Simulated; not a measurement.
**C₂H₃ClSn: a spread of methods and bases**

How do the results and run time of C₂H₃ClSn respond when the settings are drawn wide?

The runs use an electronic-structure code, Gaussian basis; the settings change from run to run.

**1. The relaxed structure**

The structure was relaxed beforehand with PBE0-D4 in a triple-zeta def2 set. Sn takes a core potential in def2 sets; no spin-orbit term is included.

SMILES `Cl[C]1=[CH][SnH2]1`, 7 atoms, charge 0, spin multiplicity 1.

Atoms are counted from 1 here; the program's logs count them from 0.

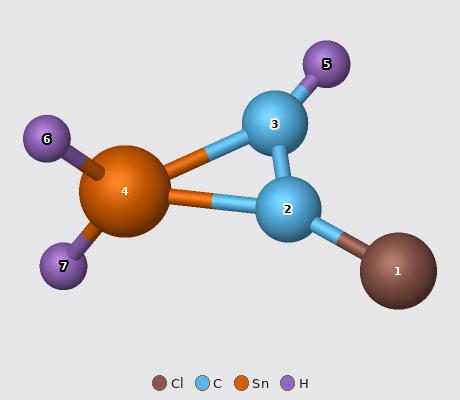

The structure; chlorine brown, carbon blue, tin orange, hydrogen purple; atoms are numbered from 1 in the order of the file.

**2. LC-wPBE/def2-SVPD**

Set apart from the defaults: multiplicity 3, high accuracy.

Contents of in.yaml:

```yaml
crystal:
  periodic: [false, false, false]
  atoms:
    - {symbol: Cl, position_ang: [-1.015031, -2.464619, 0.560109]}
    - {symbol: C, position_ang: [-0.298396, -0.942635, 0.238923]}
    - {symbol: C, position_ang: [0.897992, -0.437933, 0.483784]}
    - {symbol: Sn, position_ang: [-0.274123, 1.013864, -0.502901]}
    - {symbol: H, position_ang: [1.809918, -0.789784, 0.952932]}
    - {symbol: H, position_ang: [-0.996779, 2.265734, 0.385468]}
    - {symbol: H, position_ang: [-0.062384, 1.287372, -2.163916]}
basis:
  gaussian: {orbitals: def2-SVPD}
magnetization: {spin_polarized: true, initial_magnetization: 2}
hamiltonian: {xc: {name: LC-wPBE}}
accuracy: high
output: {forces: true}
```

The run is started by

```sh
dft run in.yaml --threads 2 --pin off --events-out ev --progress --plain --max-ram 4352MiB
```

Log, shortened:

```text
Functional definition: LC-wPBE
  name "LC-wPBE"
  cite "Vydrov & Scuseria, J. Chem. Phys. 125, 234109 (2006) doi:10.1063/1.2409292"
  cite "Heyd & Scuseria, J. Chem. Phys. 120, 7274 (2004) doi:10.1063/1.1668634"
  cite "Ernzerhof & Perdew, J. Chem. Phys. 109, 3313 (1998) doi:10.1063/1.476928"
  cite "Perdew, Burke & Ernzerhof, Phys. Rev. Lett. 77, 3865 (1996) doi:10.1103/PhysRevLett.77.3865"
  parent pbe
[...]
2580 factors; integrals over basis functions are off by at most 3.5e-9 eV
792 factors; integrals over basis functions are off by at most 2.1e-9 eV
[...]
mean field -20460.31133351 eV, -751.9025730092 hartree, gradient 3.0e-8 eV, S^2 2.021867; 6 other end points of the search recorded, 0 dependent functions left out
[...]
reference -20460.31133351 eV, -751.9025730092 hartree; 28, 26 occupied and 95, 97 virtual orbitals, 2580 factors
Total energy: -20460.31133351 eV, -751.9025730092 hartree
Atom 0 at    -1.015031    -2.464619     0.560109 Å, force    -0.532486    -0.360583    -0.056999 eV/Å
Atom 1 at    -0.298396    -0.942635     0.238923 Å, force     3.346928    -3.297439     2.492307 eV/Å
Atom 2 at     0.897992    -0.437933     0.483784 Å, force    -2.545876    -1.960605    -0.180649 eV/Å
Atom 3 at    -0.274123     1.013864    -0.502901 Å, force    -1.431556     5.556258    -2.656920 eV/Å
Atom 4 at     1.809918    -0.789784     0.952932 Å, force     0.453527     0.294932     0.052953 eV/Å
Atom 5 at    -0.996779     2.265734     0.385468 Å, force     0.388377    -0.151479     0.082989 eV/Å
Atom 6 at    -0.062384     1.287372    -2.163916 Å, force     0.321086    -0.081084     0.266318 eV/Å
Dipole moment:     0.314031    -0.137232     0.167775 e Å
```

Wall time 14 s (2 threads of Intel Xeon 6975P-C, shared host); peak memory 0.7 GiB.

Largest force 6.323 eV/Å, dipole 1.83 D, ⟨S²⟩ 2.022.

**3. RPBE/def2-TZVP**

This run has multiplicity 3, a grid of angular degree 23, D3(BJ) with three-body dispersion.

in.yaml: that of step 2 with these lines changed.

```diff
@@ -11,6 +11,5 @@
 basis:
-  gaussian: {orbitals: def2-SVPD}
+  gaussian: {orbitals: def2-TZVP, final_grid: {core_spheres: 8, valence_spheres: 7, degree: 23}}
 magnetization: {spin_polarized: true, initial_magnetization: 2}
-hamiltonian: {xc: {name: LC-wPBE}}
-accuracy: high
+hamiltonian: {xc: {name: RPBE}, dispersion: d3bjatm}
 output: {forces: true}
```

Launched as before.

Log, shortened:

```text
Functional definition: RPBE
  name "RPBE"
  cite "Hammer, Hansen & Nørskov, Phys. Rev. B 59, 7413 (1999) doi:10.1103/PhysRevB.59.7413"
  cite "Perdew, Burke & Ernzerhof, Phys. Rev. Lett. 77, 3865 (1996) doi:10.1103/PhysRevLett.77.3865"
[...]
1136 factors; their error is unknown
[...]
mean field -20472.28541788 eV, -752.3426124936 hartree, gradient 2.6e-5 eV, S^2 2.008336; 8 other end points of the search recorded, 0 dependent functions left out
[...]
reference -20472.28547425 eV, -752.3426145653 hartree; 28, 26 occupied and 139, 141 virtual orbitals, 1136 factors
Total energy: -20473.47488494 eV, -752.3863246020 hartree
Atom 0 at    -1.015031    -2.464619     0.560109 Å, force    -0.875919    -0.932909     0.036560 eV/Å
Atom 1 at    -0.298396    -0.942635     0.238923 Å, force     2.548305    -2.753229     1.991062 eV/Å
Atom 2 at     0.897992    -0.437933     0.483784 Å, force    -1.407931    -1.399187     0.021019 eV/Å
Atom 3 at    -0.274123     1.013864    -0.502901 Å, force    -1.011104     4.737529    -2.188730 eV/Å
Atom 4 at     1.809918    -0.789784     0.952932 Å, force     0.396355     0.268548     0.042084 eV/Å
Atom 5 at    -0.996779     2.265734     0.385468 Å, force     0.107717     0.110246     0.233073 eV/Å
Atom 6 at    -0.062384     1.287372    -2.163916 Å, force     0.242577    -0.030998    -0.135068 eV/Å
Dipole moment:     0.242288    -0.188830     0.161284 e Å
```

Wall time 6 s (2 threads of Intel Xeon 6975P-C, shared host); peak memory 0.43 GiB.

Largest force 5.316 eV/Å, dipole 1.67 D, ⟨S²⟩ 2.008.

**4. PBE-QIDH/def2-TZVPD**

Options: a point charge of 1.00 e beside it.

in.yaml: that of step 3 with these lines changed.

```diff
@@ -11,5 +11,3 @@
 basis:
-  gaussian: {orbitals: def2-TZVP, final_grid: {core_spheres: 8, valence_spheres: 7, degree: 23}}
-magnetization: {spin_polarized: true, initial_magnetization: 2}
-hamiltonian: {xc: {name: RPBE}, dispersion: d3bjatm}
-output: {forces: true}
+  gaussian: {orbitals: def2-TZVPD, point_charges: [{charge: 1.00, position_ang: [4.615, 0.921, -0.431]}]}
+hamiltonian: {xc: {name: PBE-QIDH}}
```

The command is unchanged.

Log, shortened:

```text
Functional definition: PBE-QIDH
  name "PBE-QIDH"
  cite "Brémond, Sancho-García, Pérez-Jiménez & Adamo, J. Chem. Phys. 141, 031101 (2014) doi:10.1063/1.4890314"
  cite "Perdew, Burke & Ernzerhof, Phys. Rev. Lett. 77, 3865 (1996) doi:10.1103/PhysRevLett.77.3865"
[...]
1473 factors; integrals over basis functions are off by at most 8.6e-4 eV
[...]
mean field -20452.02076733 eV, -751.5979003219 hartree, gradient 5.5e-6 eV, S^2 0.000000; 0 other end points of the search recorded, 0 dependent functions left out
11 core orbitals not correlated: weight in the atoms' cores, before any rotation towards them, 1.000 or more for the frozen orbitals, at most 0.000 for the correlated occupied ones
reference -20452.02078787 eV, -751.5979010765 hartree; 16, 16 occupied and 176, 176 virtual orbitals, 1473 factors
second order -25.55724733 eV of doubles, -0.00000000 eV of singles
Total energy: -20460.53987031 eV, -751.9109715819 hartree
```

Run time: 4.8 s. Hardware: 2 threads of Intel Xeon 6975P-C, shared host; peak memory 0.56 GiB.

**5. B2PLYP/def2-TZVPP**

This run has atoms shaken by 0.03 Å, high accuracy.

Contents of in.yaml:

```yaml
crystal:
  periodic: [false, false, false]
  atoms:
    - {symbol: Cl, position_ang: [-1.005027, -2.514370, 0.565855]}
    - {symbol: C, position_ang: [-0.312485, -0.952551, 0.210337]}
    - {symbol: C, position_ang: [0.892298, -0.503298, 0.467640]}
    - {symbol: Sn, position_ang: [-0.300040, 0.963092, -0.545618]}
    - {symbol: H, position_ang: [1.822193, -0.800398, 0.979789]}
    - {symbol: H, position_ang: [-0.994571, 2.237148, 0.419969]}
    - {symbol: H, position_ang: [-0.048350, 1.302641, -2.161188]}
basis:
  gaussian: {orbitals: def2-TZVPP}
hamiltonian: {xc: {name: B2PLYP}}
accuracy: high
```

Launched as before.

Log, shortened:

```text
Functional definition: B2PLYP
  name "B2PLYP"
  cite "Grimme, J. Chem. Phys. 124, 034108 (2006) doi:10.1063/1.2148954"
  cite "Becke, Phys. Rev. A 38, 3098 (1988) doi:10.1103/PhysRevA.38.3098"
  cite "Lee, Yang & Parr, Phys. Rev. B 37, 785 (1988) doi:10.1103/PhysRevB.37.785"
[...]
3398 factors; integrals over basis functions are off by at most 8.4e-9 eV
[...]
mean field -20456.37829011 eV, -751.7580363302 hartree, gradient 3.4e-8 eV, S^2 0.000000; 0 other end points of the search recorded, 0 dependent functions left out
11 core orbitals not correlated: weight in the atoms' cores, before any rotation towards them, 1.000 or more for the frozen orbitals, at most 0.000 for the correlated occupied ones
reference -20456.37831710 eV, -751.7580373221 hartree; 16, 16 occupied and 169, 169 virtual orbitals, 3398 factors
second order -27.83346463 eV of doubles, -0.00000000 eV of singles
Total energy: -20463.89335255 eV, -752.0342097810 hartree
```

Wall time 12 s (2 threads of Intel Xeon 6975P-C, shared host); peak memory 1 GiB.

**6. r2SCANh/def2-SVP**

Set apart from the defaults: charge +1, multiplicity 2, D4 dispersion.

Contents of in.yaml:

```yaml
crystal:
  periodic: [false, false, false]
  atoms:
    - {symbol: Cl, position_ang: [-1.015031, -2.464619, 0.560109]}
    - {symbol: C, position_ang: [-0.298396, -0.942635, 0.238923]}
    - {symbol: C, position_ang: [0.897992, -0.437933, 0.483784]}
    - {symbol: Sn, position_ang: [-0.274123, 1.013864, -0.502901]}
    - {symbol: H, position_ang: [1.809918, -0.789784, 0.952932]}
    - {symbol: H, position_ang: [-0.996779, 2.265734, 0.385468]}
    - {symbol: H, position_ang: [-0.062384, 1.287372, -2.163916]}
basis:
  gaussian: {orbitals: def2-SVP}
total_charge: 1
magnetization: {spin_polarized: true, initial_magnetization: 1}
hamiltonian: {xc: {name: r2SCANh}, dispersion: d4}
output: {forces: true}
```

Same command.

Log, shortened:

```text
Functional definition: r2SCANh
  name "r2SCANh"
  cite "Bursch, Neugebauer, Ehlert & Grimme, J. Chem. Phys. 156, 134105 (2022) doi:10.1063/5.0086040"
  cite "Furness, Kaplan, Ning, Perdew & Sun, J. Phys. Chem. Lett. 11, 8208 (2020) doi:10.1021/acs.jpclett.0c02405"
  cite "Furness, Kaplan, Ning, Perdew & Sun, J. Phys. Chem. Lett. 11, 9248 (2020) doi:10.1021/acs.jpclett.0c03077"
  parent r2scan
[...]
948 factors; integrals over basis functions are off by at most 9.9e-4 eV
[...]
mean field -20458.83525332 eV, -751.8483280631 hartree, gradient 1.2e-5 eV, S^2 0.755980; 3 other end points of the search recorded, 0 dependent functions left out
[...]
reference -20458.83526432 eV, -751.8483284673 hartree; 27, 26 occupied and 60, 61 virtual orbitals, 948 factors
Total energy: -20458.87295657 eV, -751.8497136316 hartree
Atom 0 at    -1.015031    -2.464619     0.560109 Å, force    -0.317772     1.233586    -0.589648 eV/Å
Atom 1 at    -0.298396    -0.942635     0.238923 Å, force     2.491745    -3.339005     2.194327 eV/Å
Atom 2 at     0.897992    -0.437933     0.483784 Å, force    -2.372513    -1.250270    -0.389893 eV/Å
Atom 3 at    -0.274123     1.013864    -0.502901 Å, force    -0.333777     3.458592    -1.449521 eV/Å
Atom 4 at     1.809918    -0.789784     0.952932 Å, force     0.625424     0.319598     0.106695 eV/Å
Atom 5 at    -0.996779     2.265734     0.385468 Å, force    -0.067221    -0.189626     0.120472 eV/Å
Atom 6 at    -0.062384     1.287372    -2.163916 Å, force    -0.025886    -0.232875     0.007567 eV/Å
Dipole moment:     0.214177     0.160502     0.016908 e Å
```

Run time: 5.5 s. Hardware: 2 threads of Intel Xeon 6975P-C, shared host.

Largest force 4.709 eV/Å, ⟨S²⟩ 0.756.

**7. PBE-QIDH/STO-3G**

Options: a grid of angular degree 23.

in.yaml: that of step 6 with these lines changed.

```diff
@@ -11,6 +11,4 @@
 basis:
-  gaussian: {orbitals: def2-SVP}
-total_charge: 1
-magnetization: {spin_polarized: true, initial_magnetization: 1}
-hamiltonian: {xc: {name: r2SCANh}, dispersion: d4}
+  gaussian: {orbitals: STO-3G, final_grid: {core_spheres: 8, valence_spheres: 7, degree: 23}}
+hamiltonian: {xc: {name: PBE-QIDH}}
 output: {forces: true}
```

Same command.

Log, shortened:

```text
Functional definition: PBE-QIDH
  name "PBE-QIDH"
  cite "Brémond, Sancho-García, Pérez-Jiménez & Adamo, J. Chem. Phys. 141, 031101 (2014) doi:10.1063/1.4890314"
  cite "Perdew, Burke & Ernzerhof, Phys. Rev. Lett. 77, 3865 (1996) doi:10.1103/PhysRevLett.77.3865"
[...]
641 factors; integrals over basis functions are off by at most 3.3e-5 eV
[...]
mean field -176777.09197347 eV, -6496.4383062085 hartree, gradient 4.9e-6 eV, S^2 0.000000; 0 other end points of the search recorded, 0 dependent functions left out
25 core orbitals not correlated: weight in the atoms' cores, before any rotation towards them, 1.000 or more for the frozen orbitals, at most 0.000 for the correlated occupied ones
reference -176777.09197961 eV, -6496.4383064340 hartree; 16, 16 occupied and 8, 8 virtual orbitals, 641 factors
second order -5.82201005 eV of doubles, -0.00000000 eV of singles
[...]
Total energy: -176779.03264962 eV, -6496.5096247417 hartree
Atom 0 at    -1.015031    -2.464619     0.560109 Å, force    -1.128579    -2.299146     0.468435 eV/Å
Atom 1 at    -0.298396    -0.942635     0.238923 Å, force     0.379835     3.390764    -1.161670 eV/Å
Atom 2 at     0.897992    -0.437933     0.483784 Å, force    -0.320968     1.587258    -0.726887 eV/Å
Atom 3 at    -0.274123     1.013864    -0.502901 Å, force     0.447212    -1.479353     0.731485 eV/Å
Atom 4 at     1.809918    -0.789784     0.952932 Å, force     0.265401    -0.147847     0.154126 eV/Å
Atom 5 at    -0.996779     2.265734     0.385468 Å, force     0.489963    -0.851987    -0.582427 eV/Å
Atom 6 at    -0.062384     1.287372    -2.163916 Å, force    -0.132865    -0.199689     1.116939 eV/Å
Dipole moment:     0.133569     0.654855    -0.202284 e Å
```

Run time: 0.95 s. Hardware: 2 threads of Intel Xeon 6975P-C, shared host.

Largest force 3.604 eV/Å, dipole 3.35 D.

**8. r2SCANh/ANO-RCC-VTZP**

Set apart from the defaults: charge -1, multiplicity 2, restricted open-shell orbitals, a grid of angular degree 23.

in.yaml: that of step 7 with these lines changed.

```diff
@@ -11,4 +11,5 @@
 basis:
-  gaussian: {orbitals: STO-3G, final_grid: {core_spheres: 8, valence_spheres: 7, degree: 23}}
-hamiltonian: {xc: {name: PBE-QIDH}}
-output: {forces: true}
+  gaussian: {orbitals: ANO-RCC-VTZP, final_grid: {core_spheres: 8, valence_spheres: 7, degree: 23}}
+total_charge: -1
+magnetization: {spin_polarized: false, initial_magnetization: 1}
+hamiltonian: {xc: {name: r2SCANh}}
```

The command is unchanged.

Log, shortened:

```text
Functional definition: r2SCANh
  name "r2SCANh"
  cite "Bursch, Neugebauer, Ehlert & Grimme, J. Chem. Phys. 156, 134105 (2022) doi:10.1063/5.0086040"
  cite "Furness, Kaplan, Ning, Perdew & Sun, J. Phys. Chem. Lett. 11, 8208 (2020) doi:10.1021/acs.jpclett.0c02405"
  cite "Furness, Kaplan, Ning, Perdew & Sun, J. Phys. Chem. Lett. 11, 9248 (2020) doi:10.1021/acs.jpclett.0c03077"
  parent r2scan
[...]
1600 factors; their error is unknown
[...]
mean field -182752.12196709 eV, -6716.0166084531 hartree, gradient 1.2e-5 eV, S^2 0.750000; 10 other end points of the search recorded, 0 dependent functions left out
reference -182752.12200822 eV, -6716.0166099648 hartree; 42, 41 occupied and 162, 163 virtual orbitals, 1600 factors
Total energy: -182752.12200822 eV, -6716.0166099648 hartree
Relativity: scalar
```

Wall time 35 s (2 threads of Intel Xeon 6975P-C, shared host); peak memory 1.2 GiB.

**9. PBEsol/def2-mTZVP**

Options: D4 dispersion, the search for lower states set to light.

in.yaml: that of step 8 with these lines changed.

```diff
@@ -11,5 +11,4 @@
 basis:
-  gaussian: {orbitals: ANO-RCC-VTZP, final_grid: {core_spheres: 8, valence_spheres: 7, degree: 23}}
-total_charge: -1
-magnetization: {spin_polarized: false, initial_magnetization: 1}
-hamiltonian: {xc: {name: r2SCANh}}
+  gaussian: {orbitals: def2-mTZVP}
+hamiltonian: {xc: {name: PBEsol}, dispersion: d4}
+scf: {lower_state_search: light}
```

Same command.

Log:

```text
Functional definition: PBEsol
  name "PBEsol"
  cite "Perdew et al., Phys. Rev. Lett. 100, 136406 (2008) doi:10.1103/PhysRevLett.100.136406"
  cite "Perdew, Burke & Ernzerhof, Phys. Rev. Lett. 77, 3865 (1996) doi:10.1103/PhysRevLett.77.3865"
  parent pbesol
  exchange = pbesol_x
  correlation = pbesol_c
1106 factors; their error is unknown
mean field evaluation 1: about -20416.6139 eV, gradient 8.1e1 eV
mean field evaluation 2: about -20273.9722 eV, gradient 1.8e2 eV
mean field evaluation 4: about -20426.5487 eV, gradient 4.7e1 eV
mean field evaluation 8: about -20432.5890 eV, gradient 3.7e-1 eV
mean field evaluation 16: about -20432.5679 eV, gradient 1.7e-4 eV
mean field -20432.56791727 eV, -750.8830212676 hartree, gradient 2.0e-5 eV, S^2 0.000000; 0 other end points of the search recorded, 0 dependent functions left out
reference -20432.56796558 eV, -750.8830230430 hartree; 27, 27 occupied and 78, 78 virtual orbitals, 1106 factors
Total energy: -20432.62653651 eV, -750.8851754849 hartree
```

It took 0.75 s on 2 threads of Intel Xeon 6975P-C, shared host.

**10. LC-wPBE/def2-SVP**

Set apart from the defaults: atoms shaken by 0.15 Å.

Contents of in.yaml:

```yaml
crystal:
  periodic: [false, false, false]
  atoms:
    - {symbol: Cl, position_ang: [-1.127091, -2.490543, 0.450818]}
    - {symbol: C, position_ang: [-0.304859, -0.588763, 0.374370]}
    - {symbol: C, position_ang: [1.134243, -0.498580, 0.341635]}
    - {symbol: Sn, position_ang: [-0.323762, 1.053107, -0.547796]}
    - {symbol: H, position_ang: [1.915275, -0.847565, 0.791590]}
    - {symbol: H, position_ang: [-0.761819, 2.491511, 0.441652]}
    - {symbol: H, position_ang: [0.125184, 1.397522, -2.013828]}
basis:
  gaussian: {orbitals: def2-SVP}
hamiltonian: {xc: {name: LC-wPBE}}
```

Launched as before.

Log, shortened:

```text
Functional definition: LC-wPBE
  name "LC-wPBE"
  cite "Vydrov & Scuseria, J. Chem. Phys. 125, 234109 (2006) doi:10.1063/1.2409292"
  cite "Heyd & Scuseria, J. Chem. Phys. 120, 7274 (2004) doi:10.1063/1.1668634"
  cite "Ernzerhof & Perdew, J. Chem. Phys. 109, 3313 (1998) doi:10.1063/1.476928"
  cite "Perdew, Burke & Ernzerhof, Phys. Rev. Lett. 77, 3865 (1996) doi:10.1103/PhysRevLett.77.3865"
  parent pbe
[...]
976 factors; their error is unknown
309 factors; integrals over basis functions are off by at most 1.9e-5 eV
[...]
mean field -20460.95824617 eV, -751.9263466113 hartree, gradient 4.2e-5 eV, S^2 0.000000; 0 other end points of the search recorded, 0 dependent functions left out
reference -20460.95824618 eV, -751.9263466115 hartree; 27, 27 occupied and 60, 60 virtual orbitals, 976 factors
Total energy: -20460.95824618 eV, -751.9263466115 hartree
```

It took 0.85 s on 2 threads of Intel Xeon 6975P-C, shared host.

**11. The runs in one table**

| level | charge | multiplicity | geometry | functions | energy (eV) | time |
| --- | --- | --- | --- | --- | --- | --- |
| LC-wPBE/def2-SVPD | 0 | 3 | relaxed | 123 | -20460.311 | 14 s |
| RPBE/def2-TZVP | 0 | 3 | relaxed | 167 | -20473.475 | 6 s |
| PBE-QIDH/def2-TZVPD | 0 | 1 | relaxed, point charge | 203 | -20460.540 | 4.8 s |
| B2PLYP/def2-TZVPP | 0 | 1 | shaken | 196 | -20463.893 | 12 s |
| r2SCANh/def2-SVP | 1 | 2 | relaxed | 87 | -20458.873 | 5.5 s |
| PBE-QIDH/STO-3G | 0 | 1 | relaxed | 49 | -176779.033 | 0.95 s |
| r2SCANh/ANO-RCC-VTZP | -1 | 2 | relaxed | 204 | -182752.122 | 35 s |
| PBEsol/def2-mTZVP | 0 | 1 | relaxed | 105 | -20432.627 | 0.75 s |
| LC-wPBE/def2-SVP | 0 | 1 | shaken | 87 | -20460.958 | 0.85 s |

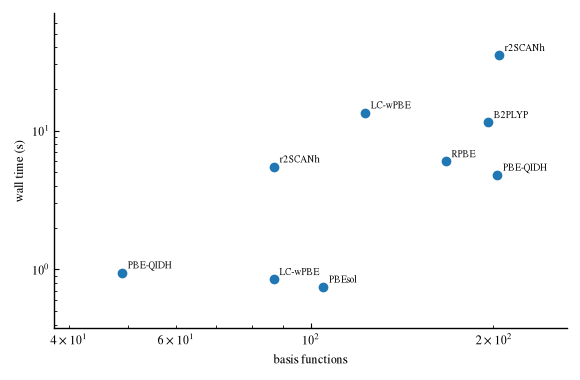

Wall time against the number of basis functions (shared host).

**12. Results**

| quantity | value |
| --- | --- |
| runs | 9 |
| quickest | PBEsol/def2-mTZVP, 0.75 s |
| slowest | r2SCANh/ANO-RCC-VTZP, 35 s |
| spread of total energies, same state and geometry | 156346.4 eV |

In words: Run time spans a factor of 47, from PBEsol/def2-mTZVP to r2SCANh/ANO-RCC-VTZP. The jobs differ in tasks and options as well as level. The totals spread over 156346 eV; they can't be compared across methods or bases. At the PBE0-D4/def2-TZVP geometry and in the same state, runs without warnings or point charges leave forces up to 3.60 eV/Å (PBE-QIDH/STO-3G).
